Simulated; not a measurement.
# Optical response of a layer of H2PtO2 (model structure), part 2 of 2

Aim: how much light one layer of H2PtO2 (model structure) absorbs, and at which energies. The structure is a model built here, which may or may not match a known phase.

DFT, PBE, plane-wave PAW, default files, scalar-relativistic, independent-particle optical response without local fields.

So far: Set-up; Relaxation.

### Step 3. Ground state and bands

First the ground state: is it a metal or has it a gap?

This step: DFT, PBE, plane-wave PAW, default files, scalar-relativistic, ground state.

The cell differs from the one that the last finished run ended in (c 32.064 → 17.230 Å).

The input, input.yaml:

```yaml
crystal:
  lattice:
    - [4.1072855214, 0.5568599847, 0.0]
    - [2.5350680492, 3.2792251193, 0.0]
    - [0.0, 0.0, 17.23]
  atoms:
    - { symbol: Pt, position: [0.3281230034, 0.3403363966, 0.5] }
    - { symbol: O, position: [-0.260566468, -0.2483530762, 0.5646035385] }
    - { symbol: O, position: [0.9168124762, 0.929025868, 0.4353964615] }
    - { symbol: H, position: [0.6102707549, -0.3775158334, 0.5622384243] }
    - { symbol: H, position: [1.0459752334, 1.0581886451, 0.4377615757] }
kpoints:
  mp_grid: { grid: [9, 9, 1] }
  band_path:
    path:
      - [0.0, 0.0, 0.0]
      - [0.29199415, -0.29199415, 0.0]
      - [0.70800585, 0.29199415, 0.0]
      - [0.5, 0.5, 0.0]
      - [0.0, 0.0, 0.0]
    npoints: 15
scf:
  occupations: { method: fermi_dirac, width: 0.05 }
  n_extra_bands: 9
hamiltonian:
  xc: pbe
  pseudopotentials: { kind: paw }
output:
  forces: true
  stress: true
  populations: true
  write_bands: true
  write_density: true
  write_potential: true
  elf: true
  volumetric_format: npy
```

Run with:

```
$ dft run input.yaml --threads 4 --pin off --max-ram 8192MiB --backend cpu --events-out ev --progress --plain --runs-dir out
```

Numbers of over 12 decimals in the logs are rounded to 6 here.

Log:

```text
[...]
Crystal: 5 atoms, lattice volume = 207.743 Å³
Basis set: ecut = 420 eV, 4049 PW (Γ), exchange–correlation on 60×60×240 points (8 copies of the dense FFT grid, shifted against one another)
Bands: 25, of which v1, the nominal top of the filled ones, is band 16 counted from 1 (15 counted from 0)
Symmetry: 4 space group operations
[...]
k-points: 25 of 81
[...]
SCF iter   1: F=—  HF=-13687.790693 eV  |F-HF|=—  |Δ(HF+E_count)|=         —  Δρ=4.43e-3  dr2=4.73e-2  ethr=1.77e-3  ⟨swp⟩=6.4  Hψ=3206  notcnv=0  defer=16
[...]
SCF iter   8: F=-13687.781935 eV  HF=-13687.781935 eV  |F-HF|=1.11e-9  |Δ(HF+E_count)|=   7.06e-8  Δρ=4.38e-7  dr2=2.39e-10  ethr=5.35e-11  ⟨swp⟩=11.0  Hψ=4132  notcnv=0
SCF 1 converged in 8 iterations: F = -13687.781935 eV  dr2 = 2.39e-10
[...]
NSCF: frozen V_eff on 61 k-points
WARN: The output density's exchange-correlation potential varies sharply where the density is thin. Do not read a vacuum level from v_tot or v_xc, or from such a field of the output density. On a cell that repeats whose density bears no net charge and no dipole along the vacuum's axis use v_es (v_loc + v_h of the components); under efield.dipole_correction with no amplitude use v_es + v_field, which holds any externa [...]
SCF converged after 8 iterations
an eigenvalue changed by more than its tolerance at an iteration that met the thresholds in force, so the SCF went on 1 time: the last check found none over its tolerance
Free energy (F): -13687.781935 eV
[...]
Internal energy: -13687.781935 eV  (E = F + TS)
E sigma→0 (E₀):  -13687.781935 eV
Fermi energy:    -1.688974 eV
[...]
--- Forces (eV/Å), atoms counted from 1 ---
  atom   1  Pt    -0.00000000     0.00000000     0.00000000
  atom   2  O     -0.00732847    -0.00423233     0.00288495
  atom   3  O      0.00732847     0.00423233    -0.00288495
  atom   4  H      0.00580681     0.00335354    -0.00368705
  atom   5  H     -0.00580681    -0.00335354     0.00368705
  max |Σ_I F_I| component: 4.34e-19 eV/Å
--- Stress (GPa, compression-positive) ---
       -0.008150      -0.006301      -0.002882
       -0.006301      -0.000879      -0.001664
       -0.002883      -0.001665      -0.003543
  P = ⅓ Tr σ = -0.0042 GPa (-0.042 kbar)
--- Band table (eV; the first three rows and the last of 25) ---
  k-point 0: bands = [... 12 lower, -4.7885, -4.1656, -4.0447, -2.9018, 0.5633, 0.5708, 1.0247, 3.1714, ... 5 higher]
  k-point 1: bands = [... 12 lower, -4.6695, -3.9627, -3.9071, -2.9308, 0.1293, 0.7485, 1.5057, 3.3705, ... 5 higher]
  k-point 2: bands = [... 12 lower, -4.4484, -3.8781, -3.6517, -3.0255, -0.3549, 1.2252, 2.3161, 3.9594, ... 5 higher]
  k-point 24: bands = [... 12 lower, -4.0209, -3.9621, -3.8267, -2.8581, 0.1714, 1.5426, 3.4330, 4.5750, ... 5 higher]
--- Löwdin populations: 5 sites ---
  site symbol       q [e]
     0     Pt     17.2749
     1      O      6.6388
     2      O      6.6388
     3      H      0.6307
     4      H      0.6307
  spilling = 0.005812 (of n_electrons = 32.000000)
```

Elapsed: 3.8 s, on 4 threads of Intel Xeon Platinum 8375C at 2.90GHz (Ice Lake), shared host; peak memory 0.64 GiB; 14 s of CPU time.

This step gave:

| Item | Value |
| --- | --- |
| free energy | -13687.7819 eV |
| Fermi energy | -1.689 eV |
| gap by band count | 2.236 eV |
| electrons | 32 |
| symmetry operations | 4 |
| gap on the k-mesh | 2.236 eV |
| gap on the path | 2.210 eV |
| least direct gap on the path | 2.573 eV |

There is a gap, 2.21 eV on the path, so no carriers' term is needed. The cell is left with forces up to 0.01 eV/Å after its relaxation.

Electronic bands along the path, in eV, zero at the Fermi level; v1 is the highest filled band, c1 the lowest empty one:

```csv
point,v4,v3,v2,v1,c1,c2,c3,c4
Γ,-3.10,-2.48,-2.36,-1.21,2.25,2.26,2.71,4.86
X,-2.65,-2.18,-1.75,-1.74,1.25,4.10,5.95,7.12
A1,-2.65,-2.18,-1.75,-1.74,1.25,4.10,5.95,7.12
Y,-2.64,-2.27,-2.21,-1.09,2.25,2.99,4.87,6.13
Γ,-3.10,-2.48,-2.36,-1.21,2.25,2.26,2.71,4.86
```

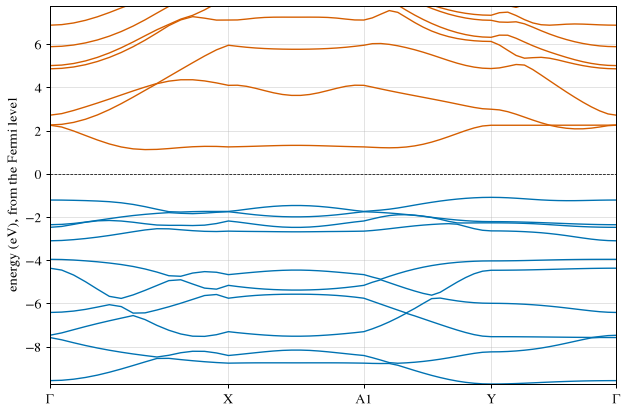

Electronic bands along the path; lines of filled and empty bands in two colours.

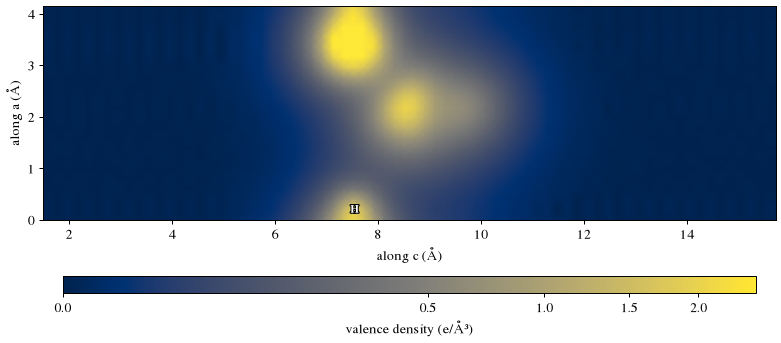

Valence density in the ca plane at fractional y = 0.058, with atoms of H within 0.2 Å of it. It is the smooth field of the valence electrons, not physical close to the nuclei. The colour scale is stretched toward low values. The far vacuum is left out of the map.

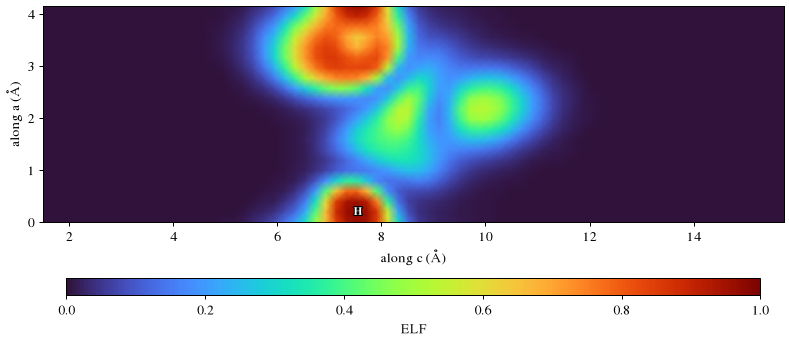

ELF in the ca plane at fractional y = 0.058, with atoms of H within 0.2 Å of it. It is the smooth field of the valence electrons, not physical close to the nuclei. The far vacuum is left out of the map.

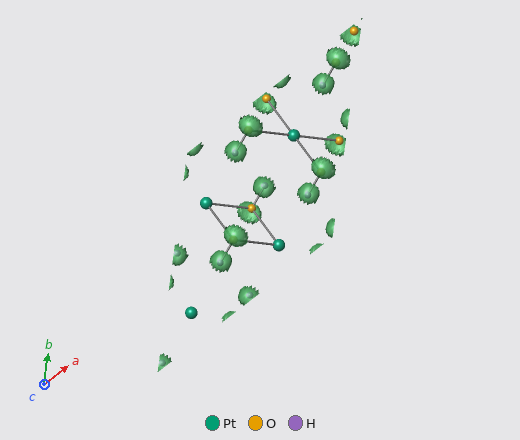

Surface of ELF = 0.85. 2×2×1 cells are drawn. Bonds to atoms that aren't drawn are left out.

### Step 4. Spectrum

With the density converged, the vertical transitions are summed over the zone.

This step: DFT, PBE, plane-wave PAW, default files, scalar-relativistic, independent-particle optical response without local fields.

input.yaml, the sections that differ from step 3:

```yaml
kpoints:
  mp_grid: { grid: [9, 9, 1] }
scf:
  occupations: { method: fixed }
output:
  optics:
    e_range: [0, 12]
    de: 0.05
    sigma: 0.05
    nscf_kmesh: { grid: [12, 12, 1] }
    bands: { spectra_wanted_up_to: 12 }
# crystal, hamiltonian: as in step 3
```

Log:

```text
[...]
Crystal: 5 atoms, lattice volume = 207.743 Å³
Basis set: ecut = 420 eV, 4049 PW (Γ)
Bands: 21, of which v1, the nominal top of the filled ones, is band 16 counted from 1 (15 counted from 0)
Symmetry: 4 space group operations
[...]
k-points: 25 of 81
[...]
SCF iter   1: F=—  HF=-13687.790616 eV  |F-HF|=—  |Δ(HF+E_count)|=         —  Δρ=4.43e-3  dr2=4.73e-2  ethr=1.77e-3  ⟨swp⟩=4.7  Hψ=2213  notcnv=0  defer=73
[...]
SCF iter   9: F=-13687.781945 eV  HF=-13687.781945 eV  |F-HF|=7.28e-12  |Δ(HF+E_count)|=  4.55e-10  Δρ=7.17e-8  dr2=4.49e-12  ethr=1.00e-12  ⟨swp⟩=10.8  Hψ=2657  notcnv=0
SCF 1 converged in 9 iterations: F = -13687.781945 eV  dr2 = 4.49e-12
[...]
output.optics: what the bands over the 42 summed would add to eps1, eps2 and the energy-loss function is held between a lower and an upper bound (11 Lanczos steps). eps1, eps2 and their loss function (loss_summed_bands) are given on every row as the summed bands alone make them. Along an axis, on a row where the two bounds hold the loss function to about 1 % of the greater of itself and 0.5 % of |1/eps|, its cell (loss_completed) is given, with the completed eps1 and eps2 that it is formed of (a cell that is left empty reads nan in the table and null in the record). The two bounds hold it so along every axis on all 241 rows up to 12.000 eV. [rest of the remark cut]
SCF converged after 9 iterations
Free energy (F): -13687.781945 eV
[...]
Internal energy: -13687.781945 eV  (E = F + TS)
E sigma→0 (E₀):  -13687.781945 eV
Fermi energy:    -2.791511 eV
[...]
--- Band table (eV; the first three rows and the last of 25) ---
  k-point 0: bands = [... 12 lower, -4.7884, -4.1656, -4.0446, -2.9018, 0.5633, 0.5711, 1.0249, 3.1647, ... 1 higher]
  k-point 1: bands = [... 12 lower, -4.6694, -3.9626, -3.9070, -2.9308, 0.1294, 0.7488, 1.5059, 3.3645, ... 1 higher]
  k-point 2: bands = [... 12 lower, -4.4484, -3.8780, -3.6516, -3.0254, -0.3548, 1.2254, 2.3164, 3.9554, ... 1 higher]
  k-point 24: bands = [... 12 lower, -4.0208, -3.9620, -3.8266, -2.8581, 0.1715, 1.5426, 3.4333, 4.5758, ... 1 higher]
```

Elapsed: 18 s, on 4 threads; peak memory 1.1 GiB.

Read-outs, printed or worked out from the files:

| Quantity | Value |
| --- | --- |
| static polarisability along x | 1.474 Å |
| onset (0.5 % absorbance, or the direct gap if higher) | 2.752 eV |
| strongest absorbance peak | 5.696 eV |
| peak absorbance | 13.44 % |
| least direct gap on the mesh | 2.579 eV |
| bands summed | 42 |
| spectra valid up to | 16.50 eV |
| program's estimate of the k-sum error in Im epsilon | 0.83 % |
| electrons in the f-sum | 13.25 |

The absorbance of the free sheet has structure finer than the step of the table below, so its rows give means over 0.5 eV, whole bins alone (the curve runs from 0 to 12 eV). Peaks (eV: height): E ∥ x 5.10: 9.48, 5.70: 13.4, 6.65: 9.99, 9.55: 7.89, 11.10: 6.36; E ∥ y 5.70: 22.1, 6.20: 13.3, 6.65: 11.8, 7.50: 8.55, 9.50: 6.65.

Table of absorbance of the free sheet by photon energy; means over each step:

```
photon energy (eV)  E ∥ x (%)  E ∥ y (%)
               2.0          0          0
               2.5     0.0766     0.0467
               3.0      0.860       1.03
               3.5      0.957      0.950
               4.0       1.65       1.20
               4.5       2.52       1.72
               5.0       6.44       3.21
               5.5       10.3       11.6
               6.0       10.7       13.5
               6.5       8.56       9.49
               7.0       5.03       5.80
               7.5       4.34       7.16
               8.0       2.82       3.97
               8.5       2.65       3.45
               9.0       3.14       3.75
               9.5       5.84       5.36
              10.0       5.40       5.09
              10.5       4.50       4.24
              11.0       5.38       3.77
              11.5       5.61       3.88
```

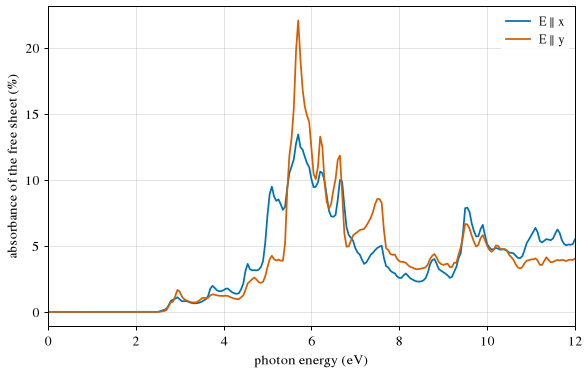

Absorbance of the free sheet, plotted against photon energy.

The Im polarisability per area has structure finer than the step of the table below, so its rows give means over 0.5 eV, whole bins alone (the curve runs from 0 to 12 eV). Peaks (eV: height): E ∥ x 5.10: 3.24, 5.70: 4.30, 6.65: 2.63, 9.50: 1.41; E ∥ y 5.70: 7.97, 6.20: 3.90, 6.65: 3.19.

Table of Im polarisability per area by photon energy; means over each step:

```csv
photon energy (eV),E ∥ x (Å),E ∥ y (Å)
2.0,0,0
2.5,0.0450,0.0272
3.0,0.456,0.545
3.5,0.429,0.428
4.0,0.662,0.477
4.5,0.898,0.607
5.0,2.17,1.04
5.5,3.30,3.92
6.0,3.16,4.14
6.5,2.27,2.55
7.0,1.20,1.38
7.5,0.951,1.62
8.0,0.571,0.815
8.5,0.501,0.660
9.0,0.567,0.681
9.5,1.03,0.938
10.0,0.899,0.843
10.5,0.705,0.665
11.0,0.812,0.560
11.5,0.813,0.552
```

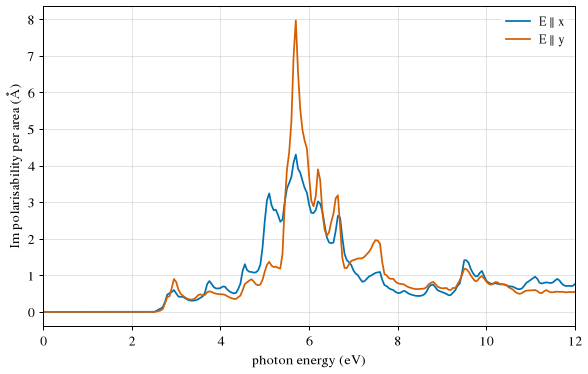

Im polarisability per area, plotted against photon energy.

Table of Re polarisability per area by photon energy:

```csv
photon energy (eV),E ∥ x (Å),E ∥ y (Å)
0.0,1.47,1.48
0.5,1.48,1.49
1.0,1.52,1.53
1.5,1.58,1.58
2.0,1.68,1.69
2.5,1.93,1.92
3.0,1.80,1.74
3.5,2.13,1.98
4.0,2.11,1.99
4.5,2.90,2.69
5.0,3.71,3.21
5.5,2.29,5.08
6.0,-0.290,-1.16
6.5,-0.395,-0.154
7.0,-0.865,-0.390
7.5,-0.306,-0.499
8.0,-0.182,-0.563
8.5,0.184,-0.153
9.0,0.245,-0.0432
9.5,0.698,0.201
10.0,-0.0471,-0.217
10.5,0.114,-0.228
11.0,0.324,-0.0138
11.5,0.230,0.0527
12.0,0.310,0.161
```

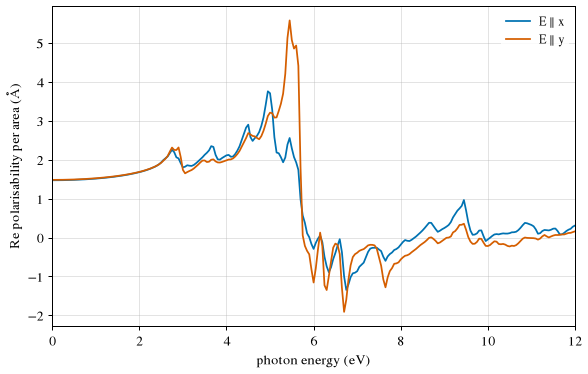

Re polarisability per area against photon energy.

### Step 5. Static response with local fields

A static field by perturbation theory: the induced potential is included, and the Born charges come with it.

This step: DFT, PBE, plane-wave PAW, default files, scalar-relativistic, static field response by perturbation theory with local fields.

input.yaml, as its differences from that of step 4:

```diff
@@ -11,2 +11,3 @@
     - { symbol: H, position: [1.0459752334, 1.0581886451, 0.4377615757] }
+  periodic: [true, true, false]
 kpoints:
@@ -18,8 +19,2 @@
   pseudopotentials: { kind: paw }
-output:
-  optics:
-    e_range: [0, 12]
-    de: 0.05
-    sigma: 0.05
-    nscf_kmesh: { grid: [12, 12, 1] }
-    bands: { spectra_wanted_up_to: 12 }
+dielectric: {}
```

Log:

```text
[...]
Warning: crystal.symmetry: narrowed to the stabiliser of the run's FFT grids — unitary ops 4 → 1. A dielectric: run reduces its k-points by its symmetry operations and, unless it solves one direction alone, fills in the field directions that it does not solve by them, which is exact only for operations that map its FFT grids onto themselves: under any other, a row that it fills in would bear another direction's share of the grids' error, or an atom's Born charges a like atom's. Excluded: 3 operations. The run can therefore solve more perturbations, solve them on more k-points, or both, and cost more. [rest of the remark cut]
[...]
Crystal: 5 atoms, lattice volume = 340.641 Å³
Basis set: ecut = 420 eV, 6659 PW (Γ), exchange–correlation on 60×60×384 points (8 copies of the dense FFT grid, shifted against one another)
Bands: 21, of which v1, the nominal top of the filled ones, is band 16 counted from 1 (15 counted from 0)
Symmetry: 4 space group operations
k-points: 41 of 81 (irreducible under 1 space group operation, time reversal used)
[...]
SCF iter   1: F=—  HF=-13687.790524 eV  |F-HF|=—  |Δ(HF+E_count)|=         —  Δρ=3.47e-3  dr2=4.74e-2  ethr=1.77e-3  ⟨swp⟩=6.5  Hψ=4582  notcnv=0  defer=122
[...]
SCF iter   9: F=-13687.781920 eV  HF=-13687.781920 eV  |F-HF|=1.09e-10  |Δ(HF+E_count)|=   2.96e-9  Δρ=8.55e-8  dr2=1.26e-11  ethr=1.00e-12  ⟨swp⟩=18.8  Hψ=5074  notcnv=0
SCF 1 converged in 9 iterations: F = -13687.781920 eV  dr2 = 1.26e-11
[...]
DFPT response loops at Γ: preconditioner auto → none (the input reference at scf.mixing.eps_inf says where Resta's filter doesn't serve); β = 0.50; Broyden in place of MSR1
── the response to a field inside a basis, on 10×10×1 k-points: an SCF that follows is theirs, and a resumed run solves both again ──
Bands: 17, of which v1, the nominal top of the filled ones, is band 16 counted from 1 (15 counted from 0)
k-points: 50 of 100 (irreducible under 1 space group operation, time reversal used)
[...]
Eigensolver: Dense (50 Hₖ)
SCF iter   1: F=—  HF=-13687.779890 eV  |F-HF|=—  |Δ(HF+E_count)|=         —  Δρ=1.78e-4  dr2=2.06e-5  ethr=1.00e-1
[...]
SCF iter   4: F=-13687.779896 eV  HF=-13687.779896 eV  |F-HF|=1.00e-8  |Δ(HF+E_count)|=   2.09e-7  Δρ=5.68e-6  dr2=5.45e-8  ethr=7.32e-9
SCF 1 converged in 4 iterations: F = -13687.779896 eV  dr2 = 5.45e-8
[...]
SCF converged after 9 iterations
Free energy (F): -13687.781920 eV
[...]
Internal energy: -13687.781920 eV  (E = F + TS)
E sigma→0 (E₀):  -13687.781920 eV
Fermi energy:    -6.098801 eV
[...]
--- Band table (eV; the first three rows and the last of 41) ---
  k-point 0: bands = [... 12 lower, -8.0957, -7.4729, -7.3519, -6.2091, -2.7440, -2.7364, -2.2826, -0.1049, ... 1 higher]
  k-point 1: bands = [... 12 lower, -7.9767, -7.2699, -7.2143, -6.2380, -3.1779, -2.5587, -1.8017, 0.1099, ... 1 higher]
  k-point 2: bands = [... 12 lower, -7.7557, -7.1853, -6.9590, -6.3327, -3.6622, -2.0820, -0.9912 (-0.9912°), 0.7050, ... 1 higher]
  k-point 40: bands = [... 12 lower, -7.6621, -7.3875, -6.9302, -6.5052, -3.7067, -1.2727, 0.8248, 2.2508, ... 1 higher]
  ° read free of the cell's end (the report's vacuum.weakly_bound_levels)
--- Dielectric response (ions clamped): 3 representative field directions + reference, inside a basis on a mesh of 100 k-points (Σ response iterations 18) ---
  ε∞ (high-frequency dielectric tensor):
        1.549141    -0.044999     0.003083
       -0.044999     1.601071     0.001781
        0.003083     0.001781     1.106980
  α∞ (the layer's polarisability for a field applied outside it; Å, Gaussian; ε∞ is over the cell's 28.252 Å):
        1.234612    -0.101170     0.006932
       -0.101170     1.351365     0.004003
        0.006932     0.004003     0.240519
  Born effective charges Z* (e; rows j = field, columns β = displacement):
    site 0:
         0.77292   -1.48087   -0.91824
        -1.48087    2.48189   -0.53030
        -0.24884   -0.14371    0.20351
    site 1:
        -1.21194    0.28866    0.24883
         0.28866   -1.54506    0.14371
         0.07941    0.04586   -0.23950
    site 2:
        -1.21194    0.28866    0.24883
         0.28866   -1.54506    0.14371
         0.07941    0.04586   -0.23950
    site 3:
         0.82548    0.45178    0.21028
         0.45178    0.30412    0.12144
         0.04501    0.02599    0.13774
    site 4:
         0.82548    0.45178    0.21028
         0.45178    0.30412    0.12144
         0.04501    0.02599    0.13774
  Z* charge neutrality: 2.004e-3 e pre-enforcement
  solved inside a basis spanned on kpoints, on 10×10×1 k-points, its susceptibility summed on 14×14×1: ε∞ is read to err by 2.6e-3, Z* by 2.0e-2 e (field_mesh: kpoints solves on kpoints); Z* is corrected for what the basis lacks
```

The job ended after 47 s (4 threads; peak memory 1.8 GiB).

Numbers from this step:

| Item | Value |
| --- | --- |
| static polarisability along x | 1.235 Å |

Polarisability per area with local fields (Å):

```
 1.23 -0.10  0.01
-0.10  1.35  0.00
 0.01  0.00  0.24
```

Diagonal elements. Born, by row:

```
atom  Z*xx (e)  Z*yy (e)  Z*zz (e)
 Pt1     0.773     2.482     0.204
  O2    -1.212    -1.545    -0.239
  O3    -1.212    -1.545    -0.239
  H4     0.825     0.304     0.138
  H5     0.825     0.304     0.138
```

The principal values of the polarisability per area with local fields are 0.24, 1.18 and 1.41 Å.

### Step 6. What came out

```json
{
  "gap on the path": "2.21 eV",
  "least direct gap on the path": "2.57 eV",
  "static polarisability along x": "1.47 Å",
  "onset (0.5 % absorbance, or the direct gap if higher)": "2.75 eV",
  "strongest absorbance peak": "5.70 eV",
  "peak absorbance": "13.4 %",
  "static polarisability along x (static response with local fields)": "1.23 Å"
}
```

At this level (PBE, independent particles) the H2PtO2 sheet has a static in-plane polarisability of 1.47 Å (1.23 Å with local fields) and absorbs 0.0 % of green light at normal incidence (E ∥ x). The gap is indirect (2.21 eV), so absorption without phonons can begin only at the direct gap of 2.57 eV. In the base run the highest peak of the absorbance is 13.4 % of normally incident light, at 5.70 eV (E ∥ x, up to 12 eV). With local fields and the functional's kernel the static response is 1.23 against 1.47 for independent particles (-16 %). In the base spectrum excitons and phonon-assisted transitions are missing, and so are local fields; PBE gaps are as a rule too small, which pulls the onset down and the polarisability up. In the base run ε includes the program's bounded estimate of what the bands above those summed add. Spin-orbit coupling is left out although heavy atoms are present. In the base run the cell is 17.2 Å high, and the in-plane polarisability is (ε − 1) times that height over 4π; a run in another cell uses its own height.

[Logs are printed without paths, hosts, clocks, repeated set-up lines and the standing remarks that a program may print on its own settings, such as how far it seeks lower states.]

[Hosts, paths, dates, database ids (printed as entryN), source tags and the programs' standing remarks are cut or masked in the printed files.]
